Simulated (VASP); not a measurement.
# A VASP study of InP (rev-vdW-DF2): structure first, properties next

How well does rev-vdW-DF2 reproduce what experiment finds for InP? The cell is relaxed first, and properties follow on it. The steps: relaxing cell and atoms (rev-vdW-DF2), second relaxation, density, ELF and potential (rev-vdW-DF2), band structure (rev-vdW-DF2), density of states (rev-vdW-DF2), elastic constants (rev-vdW-DF2), optical spectrum (rev-vdW-DF2) and vibrations at Γ (rev-vdW-DF2). The start is a cell from a database of measured crystal structures.

Program: VASP 6.6.1. Level of theory: rev-vdW-DF2; plane waves and PAW (In_d, P). Results are calculated unless marked as measured.

Experimental background.

“Effect of the Indentation Load on the Raman Spectra of the InP Crystal” (2022, pmc:9331096) reports for InP, zinc blende (B3), by confocal micro-Raman, 532 nm (undoped (001) wafer, vertical gradient freeze, not indented): Raman mode (TO) 306.9 ± 0.3 cm⁻¹ [TO mode is forbidden in backscattering from a (001) surface, so the line is weak].

Report form: the programs' logs are mostly left out.

The database entry behind the starting cell differs from later determinations by our own check (0.1 to 0.3 % short, probably kX units), so it need not match the best structure at ambient conditions.

### 1. The starting structure

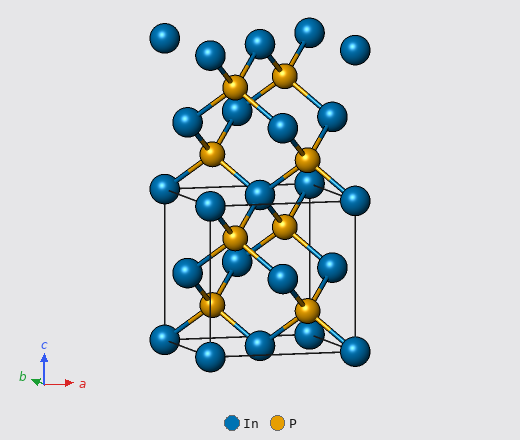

The cell as given, slightly off an axis (indium blue, phosphorus orange). 1×1×2 cells are drawn. This picture shows the conventional cell, with its axes. Bonds to atoms that aren't drawn are left out. Some periodic images of atoms are drawn too.

### 2. Relaxing cell and atoms (rev-vdW-DF2)

Properties are meant for the cell that this level of theory prefers, so cell and atoms are relaxed first (ISIF = 3) until forces and stress are small; EDIFFG sets the threshold. rev-vdW-DF2 revises the exchange of vdW-DF2 for solids. LUSE_VDW switches on a nonlocal correlation term for dispersion.

INCAR reads:

```
SYSTEM = InP
PREC = Accurate
ENCUT = 400
EDIFF = 1E-06
NELM = 100
ISMEAR = 0
SIGMA = 0.05
LREAL = .FALSE.
ALGO = Normal
GGA = MK
AGGAC = 0
LUSE_VDW = .TRUE.
PARAM1 = 0.1234
PARAM2 = 0.711357
ZAB_VDW = -1.8867
LASPH = .TRUE.
NBANDS = 15
LORBIT = 11
LWAVE = .FALSE.
LCHARG = .FALSE.
KPAR = 2
IBRION = 2
NSW = 60
ISIF = 3
EDIFFG = -0.01
```

POSCAR reads:

```
InP
1.0
    0.0000000000      2.9305000000      2.9305000000
    2.9305000000      0.0000000000      2.9305000000
    2.9305000000      2.9305000000      0.0000000000
In P
1 1
Direct
    0.0000000000      0.0000000000      0.0000000000
    0.2500000000      0.2500000000      0.2500000000
```

KPOINTS reads:

```
Automatic mesh
0
Gamma
7 7 7
0 0 0
```

Potentials, in the order of the species: In_d and P (PBE family, release 64).

Launch:

```bash
$ mpirun -np 2 vasp_std
```

Run time: 74 s. Hardware: 2 MPI ranks of AMD EPYC 7R43, shared host; peak memory 0.58 GiB; 2.4 min of CPU time.

The gap is read on the k-mesh alone, so it is an upper bound where the band edges lie off the mesh. The PAW data sets were made with PBE, which is usual practice but a small mismatch for other functionals. The run keeps the 24 symmetry operations of its start, so it cannot find a distortion of lower symmetry.

Relaxation path:

```csv
step,energy less that of the first step (eV),largest force (eV/Å),pressure (GPa),volume (Å³)
1,0.0000,0.0000,2.24,50.33
2,-0.0085,0.0000,-1.06,52.94
3,-0.0115,0.0000,0.01,52.03
```

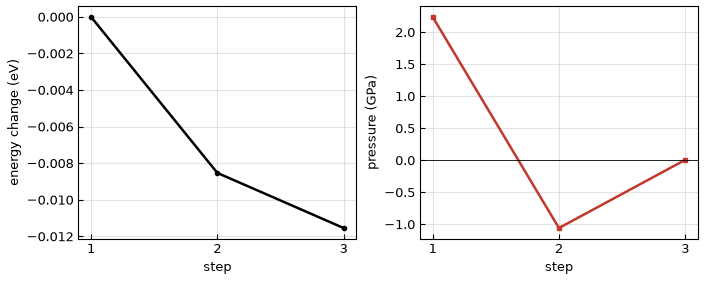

Energy and pressure along the relaxation.

```csv
"conventional cell, symmetrised",before,after,change
a (Å),5.861,5.926,+1.1 %
b (Å),5.861,5.926,+1.1 %
c (Å),5.861,5.926,+1.1 %
volume (Å³/atom),25.17,26.02,+3.4 %
```

The relaxed structure:

```xyz
2
Lattice="0.0000 2.9631 2.9631 2.9631 0.0000 2.9631 2.9631 2.9631 0.0000" Properties=species:S:1:pos:R:3 pbc="T T T"
In    0.0000    0.0000    0.0000
P     1.4816    1.4816    1.4816
```

Numbers from this step:

```
electrons                       : 18
bands                           : 15
irreducible k-points            : 20
symmetry operations             : 24
free energy (TOTEN)             : -4.412 eV
Fermi energy                    : 4.970 eV
pressure                        : 0.007402 GPa
metallic                        : no
valence top at k                : 0, 0, 0
conduction bottom at k          : 0, 0, 0
least direct gap at k           : 0, 0, 0
SCF cycles over all ionic steps : 28
gap on the k-mesh               : 0.4062 eV
least direct gap on the k-mesh  : 0.4062 eV
```

It ends with forces that vanish by symmetry and a pressure of 0.01 GPa. The volume lies +3.4 % from that of the database's start.

### 3. Second relaxation

A relaxation keeps the plane waves of the cell it began with, so it is repeated from the new cell, on a basis made for it.

INCAR is that of step 2.

POSCAR reads:

```
InP
1.0
    0.0000000000      2.9631184801      2.9631184801
    2.9631184801      0.0000000000      2.9631184801
    2.9631184801      2.9631184801      0.0000000000
In P
1 1
Direct
    0.0000000000      0.0000000000      0.0000000000
    0.2500000000      0.2500000000      0.2500000000
```

KPOINTS is that of step 2.

Launch:

```bash
$ mpirun -np 2 vasp_std
```

Elapsed: 27 s, on 2 MPI ranks; peak memory 0.56 GiB.

Little changed from the start: no atom moved by 0.005 Å and no cell edge by 0.1 %.

Numbers from this step:

| Item | Value |
| --- | --- |
| Fermi energy | 4.969 eV |
| pressure | 0.01922 GPa |
| SCF cycles over all ionic steps | 12 |
| gap on the k-mesh | 0.4063 eV |
| least direct gap on the k-mesh | 0.4063 eV |

It ends with forces that vanish by symmetry and a pressure of 0.02 GPa. The volume moved by under 0.01 %: the run met its threshold at the first step.

### 4. Density, ELF and potential (rev-vdW-DF2)

The relaxed cell gets a fresh self-consistent run, on a basis set for its own volume, to fix the density and to check the remaining stress.

INCAR: that of step 3 with these lines changed.

```diff
@@ -19,7 +19,5 @@
 LWAVE = .FALSE.
-LCHARG = .FALSE.
-KPAR = 2
-IBRION = 2
-NSW = 60
-ISIF = 3
-EDIFFG = -0.01
+LCHARG = .TRUE.
+ISIF = 2
+LELF = .TRUE.
+LVHAR = .TRUE.
```

POSCAR is that of step 3.

KPOINTS is that of step 3.

Launch:

```bash
$ mpirun -np 2 vasp_std
```

Elapsed: 20 s, on 2 MPI ranks; peak memory 0.43 GiB.

This step gave:

```
SCF cycles   : 12
bands        : 16
Fermi energy : 4.965 eV
pressure     : 0.02163 GPa
```

Valence electrons inside each PAW sphere by angular momentum. Sphere charges, by row:

```csv
atom,s (e),p (e),d (e),tot (e)
In1,0.827,0.738,9.896,11.46
P2,1.033,1.47,0,2.503
```

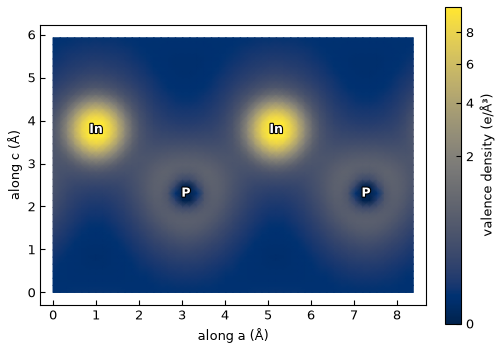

Valence density in the ac plane of a cell with a along [110], b along [-110] and c along [001] of the cube at fractional y = 0.000, with atoms of In and P within 0.2 Å of it. It is the smooth field of the valence electrons, not physical close to the nuclei. The map starts off the cell's origin, so that atoms lie inside it. The colour scale is stretched toward low values.

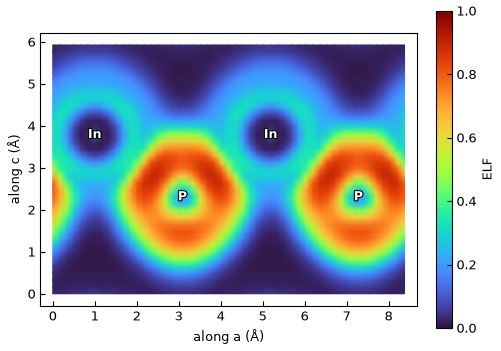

ELF in the ac plane of a cell with a along [110], b along [-110] and c along [001] of the cube at fractional y = 0.000, with atoms of In and P within 0.2 Å of it. It is the smooth field of the valence electrons, not physical close to the nuclei. The map starts off the cell's origin, so that atoms lie inside it.

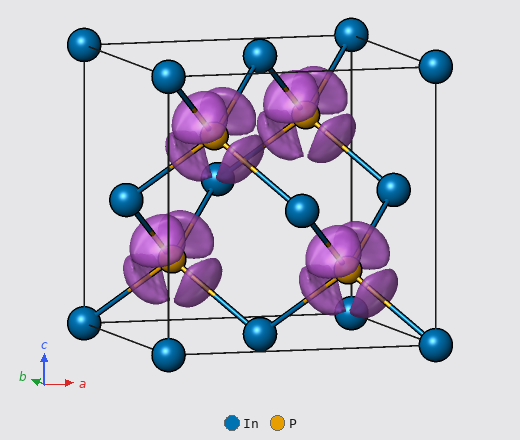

Surface of ELF = 0.81. Bonds to atoms that aren't drawn are left out.

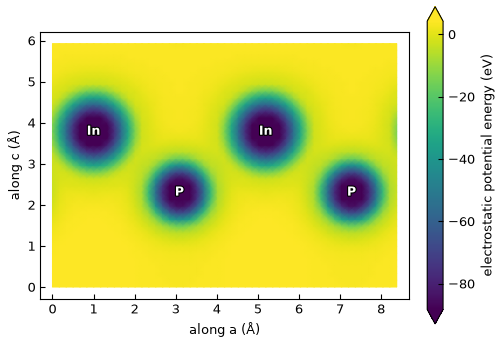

Electrostatic potential energy in the ac plane of a cell with a along [110], b along [-110] and c along [001] of the cube at fractional y = 0.000, with atoms of In and P within 0.2 Å of it. With pseudopotentials it is smooth inside the atoms' cores, unlike the true potential. The map starts off the cell's origin, so that atoms lie inside it.

In this run the pressure is 0.02 GPa, small enough to go on.

### 5. Band structure (rev-vdW-DF2)

Levels along the symmetry lines show where the bands peak and cross; KPOINTS_OPT computes them in the converged potential.

INCAR: that of step 4 with these lines changed.

```diff
@@ -16,8 +16,6 @@
 LASPH = .TRUE.
-NBANDS = 15
+NBANDS = 21
 LORBIT = 11
 LWAVE = .FALSE.
-LCHARG = .TRUE.
-ISIF = 2
-LELF = .TRUE.
-LVHAR = .TRUE.
+LCHARG = .FALSE.
+KPAR = 2
```

POSCAR is that of step 4.

KPOINTS is that of step 4.

KPOINTS_OPT reads:

```
Line mode
16
Line-mode
Reciprocal
  0.00000000   0.00000000   0.00000000 GAMMA
  0.50000000   0.00000000   0.50000000 X

  0.50000000   0.00000000   0.50000000 X
  0.50000000   0.25000000   0.75000000 W

  0.50000000   0.25000000   0.75000000 W
  0.37500000   0.37500000   0.75000000 K

  0.37500000   0.37500000   0.75000000 K
  0.00000000   0.00000000   0.00000000 GAMMA

  0.00000000   0.00000000   0.00000000 GAMMA
  0.50000000   0.50000000   0.50000000 L

  0.50000000   0.50000000   0.50000000 L
  0.62500000   0.25000000   0.62500000 U

  0.62500000   0.25000000   0.62500000 U
  0.50000000   0.25000000   0.75000000 W

  0.50000000   0.25000000   0.75000000 W
  0.50000000   0.50000000   0.50000000 L

  0.50000000   0.50000000   0.50000000 L
  0.37500000   0.37500000   0.75000000 K

  0.62500000   0.25000000   0.62500000 U
  0.50000000   0.00000000   0.50000000 X
```

Launch:

```bash
$ mpirun -np 2 vasp_std
```

It took 68 s on 2 MPI ranks; peak memory 0.59 GiB; 2.2 min of CPU time.

Spin-orbit coupling is off here; with elements this heavy it splits and shifts levels by tenths of an eV or more.

This step gave:

| Item | Value |
| --- | --- |
| bands | 21 |
| Fermi energy | 4.966 eV |
| pressure | 0.02572 GPa |
| least gap on mesh and path | 0.4061 eV |
| least direct gap on mesh and path | 0.4063 eV |

The electronic bands at the labelled points (eV, zero at the valence-band top; v1 is the highest filled band, c1 the lowest empty one):

```csv
point,v4,v3,v2,v1,c1,c2,c3,c4
Γ,-11.31,0.00,0.00,0.00,0.41,4.04,4.04,4.04
X,-9.07,-5.66,-2.22,-2.22,1.73,2.20,8.89,9.29
W,-9.00,-5.52,-2.84,-2.79,4.19,4.23,5.41,6.15
K,-9.08,-5.52,-3.17,-1.86,2.30,4.26,7.38,7.38
Γ,-11.31,0.00,0.00,0.00,0.41,4.04,4.04,4.04
L,-9.69,-5.60,-0.93,-0.93,1.33,4.76,4.76,6.91
U,-9.08,-5.52,-3.17,-1.86,2.30,4.26,7.38,7.38
W,-9.00,-5.52,-2.84,-2.79,4.19,4.23,5.41,6.15
L,-9.69,-5.60,-0.93,-0.93,1.33,4.76,4.76,6.91
K,-9.08,-5.52,-3.17,-1.86,2.30,4.26,7.38,7.38
jump to U,-9.08,-5.52,-3.17,-1.86,2.30,4.26,7.38,7.38
X,-9.07,-5.66,-2.22,-2.22,1.73,2.20,8.89,9.29
```

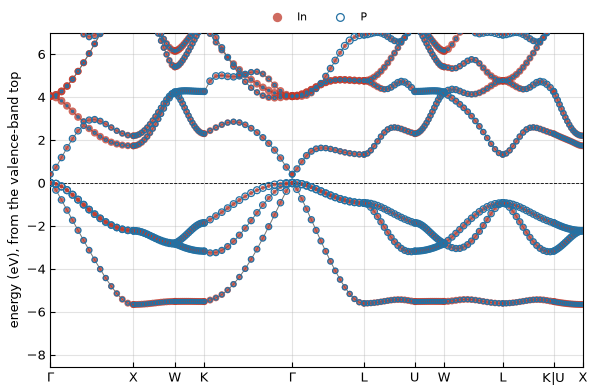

Electronic bands along the path; dots are coloured as in the legend, and their area grows with the weight.

The path finds the gap of the mesh within 0.02 eV, so the mesh comes close to both band edges.

### 6. Density of states (rev-vdW-DF2)

Here the states are counted by energy and projected on the atoms. The mesh is finer than in the run before.

INCAR: that of step 5 with these lines changed.

```diff
@@ -5,3 +5,3 @@
 NELM = 100
-ISMEAR = 0
+ISMEAR = -5
 SIGMA = 0.05
@@ -21 +21,2 @@
 KPAR = 2
+NEDOS = 2001
```

POSCAR is that of step 5.

KPOINTS reads:

```
Automatic mesh
0
Gamma
10 10 10
0 0 0
```

Launch:

```bash
$ mpirun -np 2 vasp_std
```

Wall time 38 s (2 MPI ranks); peak memory 0.6 GiB; 74 s of CPU time.

This step gave:

```
irreducible k-points           : 47
free energy (TOTEN)            : -4.418 eV
Fermi energy                   : 4.769 eV
pressure                       : 0.04207 GPa
gap on the k-mesh              : 0.4077 eV
least direct gap on the k-mesh : 0.4077 eV
```

The density of states has structure finer than the step of the table below, so its rows give means over 1 eV, whole bins alone (the curve runs from -12.0 to 8.30 eV). Peaks (eV: height): total -5.4: 3.69, 2.7: 2.48, 4.4: 2.72, 5.5: 2.23; P p -5.4: 0.505, -2.9: 0.414, -1.0: 0.557, 4.4: 0.318; In p -2.9: 0.27, -2.1: 0.320, 4.4: 0.389, 5.5: 0.414; In s -5.4: 1.35, 2.7: 0.369; P s -9.1: 1.01, 2.7: 0.133.

States under -12.0 eV and over 8.3 eV are left out. The density of states by energy, zero at the valence-band top; means over each step; values in states/eV/cell:

```csv
energy (eV),total,P p,In p,In s,P s
-11,0.234,8.2e-4,0.00253,0.0360,0.0868
-10,0.965,0.00423,0.0289,0.0927,0.399
-9,0.802,0.00167,0.0380,0.0282,0.373
-8,0,0,0,0,0
-7,0,0,0,0,0
-6,0.133,0.0180,0.00196,0.0528,0.00186
-5,1.31,0.182,0.0443,0.442,0.0543
-4,0.326,0.0494,0.0165,0.0813,0.0309
-3,0.959,0.217,0.135,0.0440,0.0207
-2,1.77,0.484,0.270,0.0336,0.0153
-1,1.36,0.445,0.185,0.0107,0.00529
0,0.146,0.0549,0.0141,4.8e-4,2.8e-4
1,0.0177,0.00232,7.3e-4,0.00391,0.00315
2,0.807,0.0869,0.0680,0.128,0.0699
3,1.48,0.191,0.122,0.208,0.0716
4,1.42,0.179,0.197,0.0811,0.0275
5,1.51,0.147,0.309,0.0218,0.0116
6,1.29,0.162,0.226,0.0172,0.0235
7,1.20,0.168,0.178,0.0131,0.0170
```

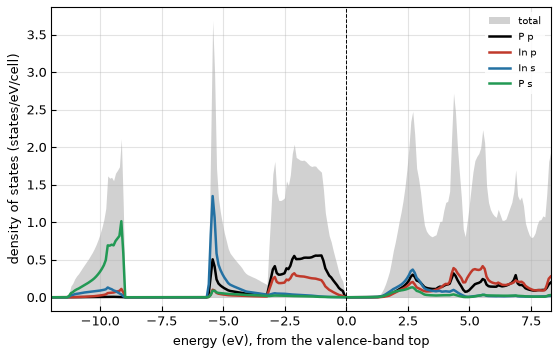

Density of states, plotted against energy.

The gap on this mesh is 0.41 eV. In the top eV of the valence band the largest shares in the PAW spheres are P p 35 % and In p 12 %; in the lowest eV of the conduction band, In s 23 %, P s 20 % and P p 13 %. The rest lies in smaller channels or between the spheres.

### 7. Elastic constants (rev-vdW-DF2)

IBRION = 6 with ISIF = 3 strains the cell both ways at fixed fractional positions, and adds the ions' share afterwards from the force constants. Stress converges slowly with the basis, so the cutoff is raised.

INCAR reads:

```
SYSTEM = InP
PREC = Accurate
ENCUT = 500
EDIFF = 1E-07
NELM = 100
ISMEAR = 0
SIGMA = 0.05
LREAL = .FALSE.
ALGO = Normal
GGA = MK
AGGAC = 0
LUSE_VDW = .TRUE.
PARAM1 = 0.1234
PARAM2 = 0.711357
ZAB_VDW = -1.8867
LASPH = .TRUE.
NBANDS = 15
LORBIT = 11
LWAVE = .FALSE.
LCHARG = .FALSE.
KPAR = 2
IBRION = 6
NFREE = 2
POTIM = 0.015
ISIF = 3
NSW = 1
```

POSCAR is that of step 6.

KPOINTS reads:

```
Automatic mesh
0
Gamma
7 7 7
0 0 0
```

Launch:

```bash
$ mpirun -np 2 vasp_std
```

Run time: 16 min. Hardware: 2 MPI ranks; peak memory 0.8 GiB; 32 min of CPU time.

The last energy, forces, stress and levels in OUTCAR belong to the last displaced cell, not to the cell of POSCAR.

This step gave:

```yaml
bands: 15
irreducible_k_points: 20
pressure_of_the_cell: 0.009100 GPa
largest_force_of_the_cell: 0 eV/Å
mechanically_stable: yes
bulk_modulus_voigt: 62.10 GPa
shear_modulus_voigt: 32.31 GPa
bulk_modulus_hill: 62.10 GPa
shear_modulus_hill: 30.44 GPa
young_s_modulus: 78.50 GPa
poisson_s_ratio: 0.2893
```

Elastic constants with relaxed ions, Voigt order xx yy zz yz xz xy (GPa):

```
88.43 48.93 48.93  0.00  0.00  0.00
48.93 88.43 48.93  0.00  0.00  0.00
48.93 48.93 88.43  0.00  0.00  0.00
 0.00  0.00  0.00 40.69  0.00  0.00
 0.00  0.00  0.00  0.00 40.69  0.00
 0.00  0.00  0.00  0.00  0.00 40.69
```

Elastic constants with clamped ions, Voigt order xx yy zz yz xz xy (GPa):

```
88.43 48.93 48.93  0.00  0.00  0.00
48.93 88.43 48.93  0.00  0.00  0.00
48.93 48.93 88.43  0.00  0.00  0.00
 0.00  0.00  0.00 63.39  0.00  0.00
 0.00  0.00  0.00  0.00 63.39  0.00
 0.00  0.00  0.00  0.00  0.00 63.39
```

B/G is 2.04, which by Pugh's rule of thumb (1.75) points to a ductile solid. The Zener ratio 2C44/(C11 - C12) is 2.06, where 1 means isotropic. With the density of 4.65 g/cm³ the Hill moduli give sound speeds of 4.70 km/s (longitudinal) and 2.56 km/s (transverse), and from their mean a Debye temperature of 287 K.

[end of part 1 of 2]

[Lines on the potential files, build, host, timing and source positions are cut from VASP's logs without a mark.]

[Logs are printed without paths, hosts, clocks, repeated set-up lines and the standing remarks that a program may print on its own settings, such as how far it seeks lower states.]

[Hosts, paths, dates, database ids (printed as entryN), source tags and the programs' standing remarks are cut or masked in the printed files.]

[A measured line is paired with the nearest computed mode of its activity, which favours agreement.]

[In band tables of VASP the shares of atoms and orbitals are scaled to a sum of 1 inside the atoms' spheres.]
